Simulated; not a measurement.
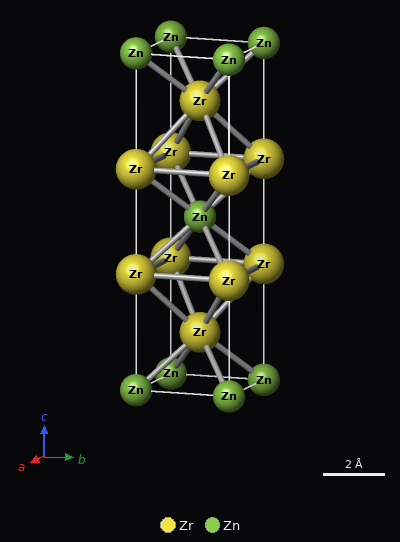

The starting structure (ball-and-stick view of the cell 2 times as large as that of the calculation, set on its symmetry axes, seen slightly off an axis).

**Geometry relaxation, with input and output: Zr$_{2}$Zn (part 1 of 2)**

Zr$_{2}$Zn (3 atoms in the cell), computed with DFT, r2SCAN, plane waves, PAW, spin-polarised.

The structure derives from a Materials Project entry.

**Input**
```yaml
crystal:
  lattice:
    - [-1.64365046, 1.64365046, 5.669754]
    - [1.64365046, -1.64365046, 5.669754]
    - [1.64365046, 1.64365046, -5.669754]
  atoms:
    - { symbol: Zr, position: [0.65613787, 0.65613787, 0.0] }
    - { symbol: Zr, position: [0.34386213, 0.34386213, 0.0] }
    - { symbol: Zn, position: [0.0, 0.0, 0.0] }
kpoints:
  mp_grid: { grid: [12, 12, 12] }
scf:
  occupations: { method: fermi_dirac, width: 0.05 }
hamiltonian:
  xc: r2scan
  pseudopotentials: { kind: paw }
output:
  forces: true
  stress: true
  write_density: true
  write_potential: true
  elf: true
  volumetric_format: npy
relax:
  f_tol: 0.005
  max_steps: 50
  cell: {}
magnetization:
  spin_polarized: true
```

Launched with:
```bash
dft run input.yaml --threads 1 --pin off --max-ram 3072MiB --backend cpu --events-out ev --progress --plain --runs-dir out
```

**Log**
```
The last accepted step is kept in [file] (removed where the run ends without a failure and the disk answers)
basis.fft_grid_basis auto: the FFT boxes are laid along the combinations [[1, -1, 0], [0, 1, 0], [1, 0, 1]] of the cell's own vectors, 4.649, 6.128 and 3.287 Å long. The dense box has 36×45×24 points. Along the cell's own vectors, as sized, it would have 45×45×45, 2.34 times as many. Of the 16 symmetry operations that the crystal satisfies within crystal.symmetry.tolerance (time reversal apart; of a slab, those that keep its plane) the dense box along the cell's own vectors carries 16, and the one as laid loses 14 of those. basis.fft_grid_basis: typed keeps the cell's own vectors: state it where this run's energies or levels are differenced outside the engine with another run's, or held beside a run that keeps those vectors. Those combinations have planes normal to reciprocal vector 3, as the cell's own vectors have. Each planar average written beside output.write_density, output.write_potential has a row for each plane of the box: 24. The volumetric files lie along those combinations, not along the cell's own vectors: a cube or XSF file states them, and fields.json those of NumPy files.
band count auto-derived: 24 (N_el = 36.0; filled up to band 18; 22 by the electrons, moments and atoms)
Engine: dft, x86_64-unknown-linux-gnu
Pseudopotentials: kind: paw
Pseudopotential: Zr, paw, valence charge 12, recommended cutoff 500 eV (meta_gga), Zr.paw
Pseudopotential: Zn, paw, valence charge 12, recommended cutoff 500 eV (meta_gga), Zn.paw
Functional definition: r2SCAN
  parameter k0 = 0.174
  parameter k1 = 0.065
  parameter a1 = 4.9479
  exchange = r2scan_x(k0 = k0, k1 = k1, a1 = a1)
  correlation = r2scan_c
Crystal: 3 atoms, lattice volume = 61.269 Å³
Basis set: ecut = 500 eV, 1565 PW (Γ), FFT grids on a1−a2, a2, a1+a3, exchange–correlation on 144×180×96 points (64 copies of the dense FFT grid, shifted against one another)
Bands: 24, of which v1, the nominal top of the filled ones, is band 18 counted from 1 (17 counted from 0)
Symmetry: 16 space group operations
Space group: I4/mmm (ITA 139), of the structure as read, at distance tolerance 3.9e-5 Å
k-points: 163 of 1728
Non-local potential: Zr, projectors of the file, l = 0: 3, l = 1: 2, l = 2: 2, l = 3: 2
Non-local potential: Zn, projectors of the file, l = 0: 2, l = 1: 2, l = 2: 3, l = 3: 1
PAW form: soft (Blöchl's): semilocal exchange-correlation on the pseudo side does not see the compensation charge
PAW frozen core: Zr, regenerated for the run's functional (the file was generated under x = pbe(κ = 0.804, μ = 0.2195149727645171), c = pbe(β = 0.06672455060314922))
PAW frozen core: Zn, regenerated for the run's functional (the file was generated under x = pbe(κ = 0.804, μ = 0.2195149727645171), c = pbe(β = 0.06672455060314922))
PAW one-centre angular grid: Zr, 590 points (default); XC on 160 Gauss nodes
PAW one-centre angular grid: Zn, 590 points (default); XC on 261 of its mesh's 2673 points in the sphere
Initial density: superposition of atomic densities (chi_scale 0.1, normalization cell, long waves kept (reshape's long-wave potential 0.01 eV rms))
Initial wavefunctions: pseudopotential atomic-orbital guess
Functional: x = r2scan, c = r2scan; τ floored in thin density (d = 2e-4 eV/Å³)
SCF iter   1: F=—  HF=-11717.731356 eV  |F-HF|=—  |Δ(HF+E_count)|=         —  Δρ=4.29e-2 (↑4.29e-2 ↓4.29e-2)  dr2=7.71e0  dr2_τ=6.08e-3  dr2_m=0.00e0  M=0.000 μB ∫|m|=0.000 μB  β_m=0.30  ethr=3.10e-3  ⟨swp⟩=5.7  Hψ=16478  notcnv=0
preconditioner: auto → Kerker (q_TF=auto, 2.497 Å⁻¹)  [metal: Δε(μ)=0.001 eV  Ē_g=5.374 eV  σ=0.050 eV  W_gap=0.01  n_scr=12 (ndim 8)  ℏωp=21.2 eV  f_vac=0.000  D(μ)=3.61/eV (n_scr^D=32)]
spin=Collinear: Kerker preconditioning applied to the charge; magnetization (m = ρ↑ − ρ↓) channel mixes plain (no charge-response kernel on spin).
SCF iter   2: F=—  HF=-11716.862321 eV  |F-HF|=—  |Δ(HF+E_count)|=   8.69e-1  Δρ=1.70e-2 (↑1.70e-2 ↓1.70e-2)  dr2=2.54e0  dr2_τ=3.03e-3  dr2_m=0.00e0  M=0.000 μB ∫|m|=0.000 μB  β_m=0.36  ethr=3.10e-3  ⟨swp⟩=2.0  Hψ=7758  notcnv=0  defer=39
SCF iter   3: F=—  HF=-11716.571765 eV  |F-HF|=—  |Δ(HF+E_count)|=   2.91e-1  Δρ=1.22e-2 (↑1.22e-2 ↓1.22e-2)  dr2=1.31e0  dr2_τ=1.30e-3  dr2_m=0.00e0  M=0.000 μB ∫|m|=0.000 μB  β_m=0.46  ethr=3.10e-3  ⟨swp⟩=2.0  Hψ=6054  notcnv=0  defer=43
SCF iter   4: F=—  HF=-11712.579369 eV  |F-HF|=—  |Δ(HF+E_count)|=    3.99e0  Δρ=4.57e-2 (↑4.57e-2 ↓4.00e-2)  dr2=1.98e-1  dr2_τ=1.05e-1  dr2_m=1.00e0  M=4.375 μB ∫|m|=4.375 μB  ethr=3.10e-3  ⟨swp⟩=2.7  Hψ=6739  notcnv=0  defer=43
Mixer restart at iter 4: flushing history
SCF iter   5: F=—  HF=-11715.390493 eV  |F-HF|=—  |Δ(HF+E_count)|=         —  Δρ=2.80e-2 (↑2.58e-2 ↓2.80e-2)  dr2=3.82e-2  dr2_τ=4.59e-2  dr2_m=3.97e-1  M=1.709 μB ∫|m|=1.727 μB  β_m=0.46  ethr=5.51e-4  ⟨swp⟩=4.1  Hψ=23123  notcnv=0  defer=74
SCF iter   6: F=—  HF=-11715.766096 eV  |F-HF|=—  |Δ(HF+E_count)|=   3.76e-1  Δρ=1.92e-2 (↑1.83e-2 ↓1.92e-2)  dr2=2.59e-2  dr2_τ=9.76e-4  dr2_m=1.92e-1  M=1.291 μB ∫|m|=1.298 μB  β_m=0.73  ethr=1.06e-4  ⟨swp⟩=2.0  Hψ=15274  notcnv=0  defer=209
SCF iter   7: F=—  HF=-11716.311627 eV  |F-HF|=—  |Δ(HF+E_count)|=   5.46e-1  Δρ=3.17e-3 (↑2.85e-3 ↓3.17e-3)  dr2=5.17e-3  dr2_τ=1.21e-4  dr2_m=3.69e-3  M=0.389 μB ∫|m|=0.395 μB  β_m=0.81  ethr=7.19e-5  ⟨swp⟩=2.2  Hψ=16446  notcnv=0  defer=209
SCF iter   8: F=—  HF=-11716.334505 eV  |F-HF|=—  |Δ(HF+E_count)|=   2.29e-2  Δρ=2.00e-3 (↑2.00e-3 ↓1.98e-3)  dr2=2.90e-3  dr2_τ=5.31e-5  dr2_m=1.31e-3  M=0.240 μB ∫|m|=0.243 μB  β_m=0.77  ethr=1.44e-5  ⟨swp⟩=2.2  Hψ=16413  notcnv=0  defer=91
SCF iter   9: F=—  HF=-11716.339117 eV  |F-HF|=—  |Δ(HF+E_count)|=   4.61e-3  Δρ=1.31e-3 (↑1.30e-3 ↓1.31e-3)  dr2=1.25e-3  dr2_τ=2.84e-5  dr2_m=5.53e-4  M=0.161 μB ∫|m|=0.163 μB  β_m=0.83  ethr=8.06e-6  ⟨swp⟩=2.0  Hψ=12843  notcnv=0  defer=91
SCF iter  10: F=—  HF=-11716.342953 eV  |F-HF|=—  |Δ(HF+E_count)|=   3.84e-3  Δρ=4.21e-4 (↑4.21e-4 ↓3.88e-4)  dr2=1.16e-4  dr2_τ=1.26e-6  dr2_m=6.70e-5  M=0.058 μB ∫|m|=0.061 μB  β_m=0.91  ethr=3.46e-6  ⟨swp⟩=2.1  Hψ=14273  notcnv=0  defer=92
Mixer restart at iter 10: flushing history
SCF iter  11: F=—  HF=-11716.343778 eV  |F-HF|=—  |Δ(HF+E_count)|=         —  Δρ=5.94e-5 (↑5.94e-5 ↓5.94e-5)  dr2=3.25e-5  dr2_τ=1.67e-8  dr2_m=0.00e0  M=0.000 μB ∫|m|=0.000 μB  β_m=0.91  ethr=3.22e-7  ⟨swp⟩=6.2  Hψ=13933  notcnv=0  defer=26
SCF iter  12: F=—  HF=-11716.343774 eV  |F-HF|=—  |Δ(HF+E_count)|=   4.37e-6  Δρ=2.94e-5 (↑2.94e-5 ↓2.94e-5)  dr2=6.03e-6  dr2_τ=1.49e-8  dr2_m=0.00e0  M=0.000 μB ∫|m|=0.000 μB  β_m=0.96  ethr=9.02e-8  ⟨swp⟩=1.0  Hψ=5216  notcnv=0  defer=26
SCF iter  13: F=—  HF=-11716.343775 eV  |F-HF|=—  |Δ(HF+E_count)|=   1.60e-6  Δρ=4.59e-5 (↑4.59e-5 ↓4.59e-5)  dr2=3.79e-6  dr2_τ=7.58e-9  dr2_m=0.00e0  M=0.000 μB ∫|m|=0.000 μB  β_m=0.68  ethr=1.68e-8  ⟨swp⟩=2.0  Hψ=5484  notcnv=0  defer=26
SCF iter  14: F=—  HF=-11716.343773 eV  |F-HF|=—  |Δ(HF+E_count)|=   2.15e-6  Δρ=6.95e-6 (↑6.95e-6 ↓6.95e-6)  dr2=1.13e-7  dr2_τ=3.23e-10  dr2_m=0.00e0  M=0.000 μB ∫|m|=0.000 μB  β_m=0.84  ethr=1.05e-8  ⟨swp⟩=2.0  Hψ=5328  notcnv=0  defer=26
iter 15 did not close the SCF: its close was put off for the readings that it lacked (scf_convergence_deferred on its scf_iter line)
SCF iter  15: F=-11716.343773 eV  HF=-11716.343773 eV  |F-HF|=4.47e-10  |Δ(HF+E_count)|=   6.23e-9  Δρ=1.22e-6 (↑1.22e-6 ↓1.22e-6)  dr2=5.24e-9  dr2_τ=4.56e-11  dr2_m=0.00e0  M=0.000 μB ∫|m|=0.000 μB  β_m=0.89  ethr=2.78e-10  ⟨swp⟩=2.0  Hψ=7499  notcnv=0
SCF iter  16: F=-11716.343773 eV  HF=-11716.343773 eV  |F-HF|=3.64e-11  |Δ(HF+E_count)|=   1.81e-9  Δρ=6.83e-7 (↑6.83e-7 ↓6.83e-7)  dr2=1.09e-9  dr2_τ=4.54e-12  dr2_m=0.00e0  M=0.000 μB ∫|m|=0.000 μB  ethr=1.46e-11  ⟨swp⟩=1.0  Hψ=10107  notcnv=0
SCF 1 converged in 16 iterations: F = -11716.343773 eV  dr2 = 1.09e-9
  greatest PAW one-centre occupation: 0.989 electrons in one spin orbital (limit 2), on the Zr atom at site 1 (counted from 0), in its partial waves of l = 0
the input gives no starting moments: this run first made a single point of its starting geometry. This run's own SCFs start from that state's density, with no starting moments from it.
Initial density: read from a saved state, or passed on in memory by an earlier SCF of this step, an earlier step, the calling program or the single point that the run made first
Stability of the state it starts from, as read at its close in the collinear treatment: not read negative (Ritz values of 1 − χ₀K, real part plus size of imaginary part, from 0.91 to 2.1, by its mixing steps under the symmetry group of the SCF that read it); nothing settles its magnetic order
iter 1 solved again at ethr=3.60e-8 eV; its pass at ethr=3.10e-3 eV (dr2=1.30e-5 eV) is discarded
SCF iter   1: F=—  HF=-11716.343773 eV  |F-HF|=—  |Δ(HF+E_count)|=         —  Δρ=7.87e-7 (↑7.87e-7 ↓7.87e-7)  dr2=1.22e-9  dr2_τ=1.13e-11  dr2_m=0.00e0  M=0.000 μB ∫|m|=0.000 μB  β_m=0.30  ethr=3.60e-8  ⟨swp⟩=3.1  Hψ=28386  notcnv=0
eigensolver tolerance schedule: the retry pair's looser diagonalisation over-reported the residual by 10588.35 of it (diagonalisation noise at 0.14 of the residual, at the tolerance the schedule requests for it); recorded, not acted on — ethr = c·dr2/N_el stays at c = 1.0e-1
preconditioner: auto → Kerker (q_TF=auto, 2.497 Å⁻¹)  [metal: Δε(μ)=0.007 eV  Ē_g=7.009 eV  σ=0.050 eV  W_gap=0.03  n_scr=12 (ndim 8)  ℏωp=21.2 eV  f_vac=0.000  D(μ)=2.77/eV (n_scr^D=24)]
spin=Collinear: Kerker preconditioning applied to the charge; magnetization (m = ρ↑ − ρ↓) channel mixes plain (no charge-response kernel on spin).
SCF iter   2: F=-11716.343773 eV  HF=-11716.343773 eV  |F-HF|=6.18e-11  |Δ(HF+E_count)|=   5.45e-9  Δρ=5.26e-7 (↑5.26e-7 ↓5.26e-7)  dr2=7.08e-10  dr2_τ=1.48e-11  dr2_m=0.00e0  M=0.000 μB ∫|m|=0.000 μB  ethr=3.40e-12  ⟨swp⟩=7.1  Hψ=21537  notcnv=0
SCF 2 converged in 2 iterations: F = -11716.343773 eV  dr2 = 7.08e-10
relax step   1: F+E_penalty+E_count = -11716.34377320 eV  Δ(F+E_penalty+E_count) = +0.000e0 eV  max|allowed force component| = 1.066e-3 eV/Å  Δτ_max = 0.0000 Å  P = -0.112 GPa  Ω = 61.269 Å³  (2 SCF iters, dr2 threshold 1.00e-7 eV, accepted)
Crystal: 3 atoms, lattice volume = 61.111 Å³
Basis set: ecut = 500 eV, 1549 PW (Γ), FFT grids on a1−a2, a2, a1+a3, exchange–correlation on 144×180×96 points (64 copies of the dense FFT grid, shifted against one another)
Initial density: handed on by an earlier stage of this run
Initial wavefunctions: those handed on with the density
iter 1 solved again at ethr=6.26e-7 eV; its pass at ethr=3.10e-3 eV (dr2=2.25e-4 eV) is discarded
SCF iter   1: F=—  HF=-11716.343425 eV  |F-HF|=—  |Δ(HF+E_count)|=         —  Δρ=1.87e-4 (↑1.87e-4 ↓1.87e-4)  dr2=2.21e-4  dr2_τ=7.60e-5  dr2_m=0.00e0  M=0.000 μB ∫|m|=0.000 μB  β_m=0.30  ethr=6.26e-7  ⟨swp⟩=2.0  Hψ=19279  notcnv=0
preconditioner: auto → Kerker (q_TF=auto, 2.498 Å⁻¹)  [metal: Δε(μ)=0.003 eV  Ē_g=7.010 eV  σ=0.050 eV  W_gap=0.02  n_scr=12 (ndim 8)  ℏωp=21.2 eV  f_vac=0.000  D(μ)=2.78/eV (n_scr^D=24)]
spin=Collinear: Kerker preconditioning applied to the charge; magnetization (m = ρ↑ − ρ↓) channel mixes plain (no charge-response kernel on spin).
SCF iter   2: F=—  HF=-11716.343908 eV  |F-HF|=—  |Δ(HF+E_count)|=   4.83e-4  Δρ=1.02e-4 (↑1.02e-4 ↓1.02e-4)  dr2=1.03e-4  dr2_τ=1.51e-7  dr2_m=0.00e0  M=0.000 μB ∫|m|=0.000 μB  β_m=0.44  ethr=6.15e-7  ⟨swp⟩=2.0  Hψ=6375  notcnv=0
SCF iter   3: F=—  HF=-11716.343892 eV  |F-HF|=—  |Δ(HF+E_count)|=   1.67e-5  Δρ=5.58e-5 (↑5.58e-5 ↓5.58e-5)  dr2=3.07e-5  dr2_τ=7.80e-8  dr2_m=0.00e0  M=0.000 μB ∫|m|=0.000 μB  β_m=0.48  ethr=2.85e-7  ⟨swp⟩=1.2  Hψ=3942  notcnv=0
SCF iter   4: F=—  HF=-11716.343887 eV  |F-HF|=—  |Δ(HF+E_count)|=   5.06e-6  Δρ=2.07e-5 (↑2.07e-5 ↓2.07e-5)  dr2=7.04e-7  dr2_τ=5.88e-9  dr2_m=0.00e0  M=0.000 μB ∫|m|=0.000 μB  β_m=0.70  ethr=8.54e-8  ⟨swp⟩=2.0  Hψ=4709  notcnv=0
SCF iter   5: F=-11716.343887 eV  HF=-11716.343887 eV  |F-HF|=9.15e-8  |Δ(HF+E_count)|=   2.80e-7  Δρ=4.05e-6 (↑4.05e-6 ↓4.05e-6)  dr2=8.92e-8  dr2_τ=3.87e-9  dr2_m=0.00e0  M=0.000 μB ∫|m|=0.000 μB  ethr=3.26e-10  ⟨swp⟩=8.0  Hψ=23853  notcnv=0
SCF 3 converged in 5 iterations: F = -11716.343887 eV  dr2 = 8.92e-8
relax step   2: F+E_penalty+E_count = -11716.34388671 eV  Δ(F+E_penalty+E_count) = -1.135e-4 eV  max|allowed force component| = 1.746e-2 eV/Å  Δτ_max = 0.0008 Å  P = +0.163 GPa  Ω = 61.111 Å³  energy of the carried Pulay correction = +7.774e-5 eV  (5 SCF iters, dr2 threshold 1.17e-7 eV, accepted)
Crystal: 3 atoms, lattice volume = 61.179 Å³
iter 1 solved again at ethr=1.95e-7 eV; its pass at ethr=3.10e-3 eV (dr2=7.04e-5 eV) is discarded
```

Timing: the run behind this (3 atoms in its input) needed 2.2 min on one thread of Intel Xeon Platinum 8488C (Sapphire Rapids), with a peak memory of 0.92 GiB. The host was shared with other jobs. The program was a development build.
